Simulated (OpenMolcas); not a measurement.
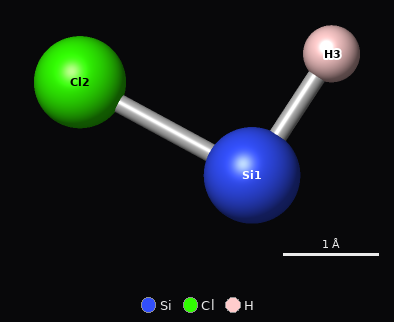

Figure 1. The starting structure (ball-and-stick view, seen at a tilt; atoms are numbered from 1 in the order of the input). Bond lengths as drawn: Cl–Si 2.08 Å and H–Si 1.53 Å.

## SiHCl: geometry relaxation (part 1 of 5)

The run: geometry relaxation of SiHCl, SMILES [SiH]Cl. Method and program: PBE0/def2-SVP, RKS (OpenMolcas 26.06).

The geometry comes from this level: PBE0-D4/def2-TZVP.

Output:
```
--- Start Module: gateway ---

                                              &GATEWAY

                       available to each process: 1.9 GB of memory, 1 thread

 Basis Set     1 Label: SI.DEF2-SVP....
 Basis set is read from library:.
 basistype.tbl is not found

 Basis Set     2 Label: CL.DEF2-SVP....
 Basis set is read from library:.
 basistype.tbl is not found

 Basis Set     3 Label: H.DEF2-SVP....
 Basis set is read from library:.
 basistype.tbl is not found

++    Symmetry information:
      ---------------------

                    Character Table for C1

                             E
                    a        1  x, y, xy, Rz, z, xz, Ry, yz, Rx, I
--

++    Basis set information:
      ----------------------

      Basis set label: SI.DEF2-SVP.........

      Electronic valence basis set:
      ------------------
      Associated Effective Charge  14.000000 au
      Associated Actual Charge     14.000000 au
      Nuclear Model: Point charge

      Shell  nPrim  nBasis  Cartesian Spherical Contaminant
         s      10       4        X
         p       7       3        X
         d       1       1                 X

      Basis set label: CL.DEF2-SVP.........

      Electronic valence basis set:
      ------------------
      Associated Effective Charge  17.000000 au
      Associated Actual Charge     17.000000 au
      Nuclear Model: Point charge

      Shell  nPrim  nBasis  Cartesian Spherical Contaminant
         s      10       4        X
         p       7       3        X
         d       1       1                 X

      Basis set label: H.DEF2-SVP.........

      Electronic valence basis set:
      ------------------
      Associated Effective Charge   1.000000 au
      Associated Actual Charge      1.000000 au
      Nuclear Model: Point charge

      Shell  nPrim  nBasis  Cartesian Spherical Contaminant
         s       4       2        X
         p       1       1        X
--

++    Molecular structure info:
      -------------------------

                    ************************************************
                    **** Cartesian Coordinates / bohr, angstrom ****
                    ************************************************

     Center  Label                x              y              z                     x              y              z
        1      SI1             -1.036137       1.078977      -0.442026             -0.548300       0.570970      -0.233910
        2      CL2              2.410194       0.666733       1.391273              1.275420       0.352820       0.736230
        3      H3              -1.374077      -1.745710      -0.949247             -0.727130      -0.923790      -0.502320

                    ***************************************
                    *    InterNuclear Distances / bohr    *
                    ***************************************

               1 SI1           2 CL2           3 H3
    1 SI1      0.000000
    2 CL2      3.925319        0.000000
    3 H3       2.889694        5.061484        0.000000

                    *******************************************
                    *    InterNuclear Distances / angstrom    *
                    *******************************************

               1 SI1           2 CL2           3 H3
    1 SI1      0.000000
    2 CL2      2.077189        0.000000
    3 H3       1.529160        2.678422        0.000000
--

            Nuclear Potential Energy             68.83551598 au

--- Stop Module: gateway /rc=_RC_ALL_IS_WELL_ ---

>>> EXPORT MOLCAS_MAXITER = 50

--- Start Module: seward ---

                                              &SEWARD

                       available to each process: 1.9 GB of memory, 1 thread

               SEWARD will generate:
                  Multipole Moment integrals up to order  2
                  Kinetic Energy integrals
                  Nuclear Attraction integrals (point charge)
                  One-Electron Hamiltonian integrals
                  Velocity integrals
                  Orbital angular momentum around (  0.8429   0.8091   0.5524 )
                  Velocity quadrupole around (  0.8429   0.8091   0.5524 )
                  Two-Electron Repulsion integrals

                   Integrals are discarded if absolute value <: 1.00E-14
                   Integral cutoff threshold is set to       <: 1.00E-16

            Nuclear Potential Energy             68.83551598 au

      Basis set specifications :
      Symmetry species         a
      Basis functions           41

--- Stop Module: seward /rc=_RC_ALL_IS_WELL_ ---
--- Module seward spent 1 second ---

--- Start Module: scf ---

                                                &SCF

                       available to each process: 1.9 GB of memory, 1 thread

 ###############################################################################
 ###     Minimized-density-differences option turned off!                    ###
 ###############################################################################
++    Input section:
      --------------

      Header of the integral files:

      Cartesian coordinates in angstrom:
      -----------------------------------------------------
      No.  Label        X            Y            Z
      -----------------------------------------------------
       1   SI1       -0.54830000   0.57097000  -0.23391000
       2   CL2        1.27542000   0.35282000   0.73623000
       3   H3        -0.72713000  -0.92379000  -0.50232000
      -----------------------------------------------------
      Nuclear repulsion energy =   68.83551598
--

++    Orbital specifications:
      -----------------------

      Symmetry species               1
                                     a
      Frozen orbitals                0
      Occupied orbitals             16
      Secondary orbitals            25
      Deleted orbitals               0
      Total number of orbitals      41
      Number of basis functions     41
--

      Molecular charge                           0.000

      Numerical integration parameters
      --------------------------------
      Radial quadrature type:                         MHL
      Size of radial grid:                            75
      Lebedev angular grid:                           29
      Angular grid pruned with the crowding factor:  3.00E+00
                                 and fading factor:  6.00E+00
      Screening threshold for integral computation:   1.00E-11
      Radial quadrature accuracy:                     1.00E-25
      Maximum batch size:                             128
      AO values are stored on disk
      The same grid will be used for all iterations.

      DFT functional specifications
      -----------------------------
      Using Libxc version: 6.2.2
      Please cite the following reference:
      S. Lehtola, C. Steigemann, M. J.T. Oliveira, and M. A.L. Marques.,  SoftwareX 7, 1–5 (2018) doi:10.1016/j.softx.2017.11.002

      * PBEH (PBE0)

++    Optimization specifications:
      ----------------------------

      SCF Algorithm: Conventional
      D(i)-D(i-1) density differences are used
      Number of density matrices in core                 5
      Maximum number of NDDO SCF iterations            400
      Maximum number of HF SCF iterations              400
      Threshold for SCF energy change             1.00E-09
      Threshold for density matrix                1.00E-04
      Threshold for Fock matrix                   1.50E-04
      Threshold for linear dependence             1.00E-09
      Threshold at which DIIS is turned on        1.50E-01
      Maximum depth in the DIIS procedure                5
      Maximum depth in the BFGS Hessian update          30
      Threshold at which QNR/C2DIIS is turned on  7.50E-02
      Threshold for Norm(delta) (QNR/C2DIIS)      1.00E-03
      All orbitals punched on: SCFORB
--

      Input vectors read from INPORB
      Orbital file label: *Guess orbitals

++ Convergence information
                                   PBE0       iterations: Energy and convergence statistics

Iter     Tot. PBE0       One-elec.       Two-elec.     Energy      Max Dij or  Max Fij      DNorm      TNorm      AccCon     Time
         Energy          Energy          Energy        Change      Delta Norm                                                in Sec.
   1  -749.653487465 -1209.099431305   390.610427858   0.00E+00    2.40E-01*   9.79E-02*    8.56E+00   1.33E+02   None         0.
   2  -749.724205478 -1212.137913108   393.578191648  -7.07E-02*   2.07E-01*   4.48E-02*    1.49E+00   1.34E+02   EDIIS        0.
   3  -749.741972988 -1210.669053267   392.091564298  -1.78E-02*   7.23E-02*   2.12E-02*    9.23E-01   1.34E+02   EDIIS        0.
   4  -749.762659866 -1210.633894764   392.035718917  -2.07E-02*   3.14E-02*   7.96E-03*    2.54E-01   1.34E+02   c2DIIS       0.
   5  -749.764336569 -1211.208449168   392.608596618  -1.68E-03*   2.85E-02*   5.60E-03*    1.17E-01   1.34E+02   QNRc2DIIS    0.
   6  -749.764242404 -1210.690644499   392.090886113   9.42E-05*   1.58E-02*   5.80E-03*    1.26E-01   1.34E+02   QNRc2DIIS    0.
   7  -749.764701986 -1210.932460971   392.332243003  -4.60E-04*   1.32E-03*   5.75E-04*    6.71E-02   1.34E+02   QNRc2DIIS    0.
   8  -749.764706365 -1210.947088306   392.346865959  -4.38E-06*   1.14E-04    2.85E-05     5.85E-03   1.34E+02   QNRc2DIIS    0.
   9  -749.764706381 -1210.946699304   392.346476942  -1.58E-08*   3.96E-05    7.89E-06     5.37E-04   1.34E+02   QNRc2DIIS    0.
  10  -749.764706382 -1210.946510066   392.346287702  -1.13E-09*   6.56E-06    2.73E-06     1.50E-04   1.34E+02   QNRc2DIIS    0.
  11  -749.764706382 -1210.946524628   392.346302264  -8.00E-11    9.98E-07    3.25E-07     3.00E-05   1.34E+02   QNRc2DIIS    0.

       Convergence after  11 Iterations
--

 *****************************************************************************************************************************
 *                                             SCF/KS-DFT Program, Final results                                             *
 *                                                       Final Results                                                       *
 *****************************************************************************************************************************

::    Total KS-DFT energy                            -749.7647063819
      One-electron energy                           -1210.9465246278
      Two-electron energy                             392.3463022642
      Nuclear repulsion energy                         68.8355159816
      Kinetic energy (interpolated)                   748.2904473739
      Virial theorem                                    1.0019701695
      Total spin, S(S+1)                                0.0000000000
      Total spin, S                                     0.0000000000
      Max non-diagonal density matrix element           0.0000005457
      Max non-diagonal Fock matrix element              0.0000000769

      No orbitals printed

++    Molecular charges:
      ------------------

      Mulliken charges per centre
      ---------------------------

                SI1     CL2     H3
      Total   13.6520 17.2497  1.0983

      N-E      0.3480 -0.2497 -0.0983

      Total electronic charge=   32.000000

      Total            charge=   -0.000000
--

++    Molecular properties:
      ---------------------

      Charge (e):
                      =   -0.0000
      Dipole Moment (debye):
      Origin of the operator (angstrom)=    0.4461    0.4281    0.2923
                   X= -7.9416E-01               Y= -2.3095E-01               Z= -4.5971E-01           Total=  9.4623E-01
      Quadrupole Moment (debye*angstrom):
      Origin of the operator (angstrom)=    0.4461    0.4281    0.2923
                  XX= -2.6034E+01              XY=  9.8951E-01              XZ= -1.0797E+00              YY= -2.8491E+01
                  YZ=  9.2777E-03              ZZ= -2.4436E+01
      In traceless form (debye*angstrom)
                  XX=  4.2940E-01              XY=  1.4843E+00              XZ= -1.6195E+00              YY= -3.2558E+00
                  YZ=  1.3917E-02              ZZ=  2.8264E+00
--

--- Stop Module: scf /rc=_RC_ALL_IS_WELL_ ---
--- Module scf spent 2 seconds ---

--- Start Module: slapaf ---

                                              &SLAPAF

                       available to each process: 1.9 GB of memory, 1 thread

--- Stop Module: slapaf /rc=_RC_INVOKED_OTHER_MODULE_ ---

--- Start Module: alaska ---

                                              &ALASKA

                       available to each process: 1.9 GB of memory, 1 thread

                     Threshold for contributions to the gradient: 1.000E-07

                    ********************************************
                    * Symmetry Adapted Cartesian Displacements *
                    ********************************************

           Irreducible representation : a
           Basis function(s) of irrep: x, y, xy, Rz, z, xz, Ry, yz, Rx, I

 Basis Label        Type   Center Phase
   1   SI1          x         1     1
   2   SI1          y         1     1
   3   SI1          z         1     1
   4   CL2          x         2     1
   5   CL2          y         2     1
   6   CL2          z         2     1
   7   H3           x         3     1
   8   H3           y         3     1
   9   H3           z         3     1

                     No automatic utilization of translational and rotational invariance of the energy is employed.

 DFT contribution computed for a moving grid.

 Conventional ERI gradients!

 **************************************************
 *              Molecular gradients               *
 **************************************************

  Irreducible representation: a
 ------------------------------------------------------------------------------------------
                              X                       Y                       Z
 ------------------------------------------------------------------------------------------
  SI1               3.30696684030052E-03   -2.04299517348439E-03    1.57087998678840E-03
  CL2              -4.34275203845935E-03   -1.17618338974612E-04   -2.38296860301190E-03
  H3                1.03578519816483E-03    2.16061351245456E-03    8.12088616225060E-04
 ------------------------------------------------------------------------------------------

--- Stop Module: alaska /rc=_RC_ALL_IS_WELL_ ---

--- Start Module: slapaf ---

                                              &SLAPAF

                       available to each process: 1.9 GB of memory, 1 thread

++       Slapaf input parameters:
         ------------------------

 Maximum number of iterations:                50
 Convergence test a la Schlegel.
 Convergence criterion on gradient/para.<=: 3.0E-04
 Convergence criterion on step/parameter<=: 3.0E-04
 Convergence criterion on energy change <=: 0.0E+00
 Parameters for step-restricted optimization
 Maximum step length (initial seed):       3.00E-01

 -RFO activated with parameters:
   Maximum number of data points used in RFO:      5
 Line search is performed

 -Optimization for minimum.
  Optimization method: RS-RFO.
```

The OpenMolcas run behind this (3 atoms in its input) took 43 s (wall time) on one thread of Arm Neoverse N1. The command was `pymolcas mol.inp > mol.log`. The host was shared with other jobs.
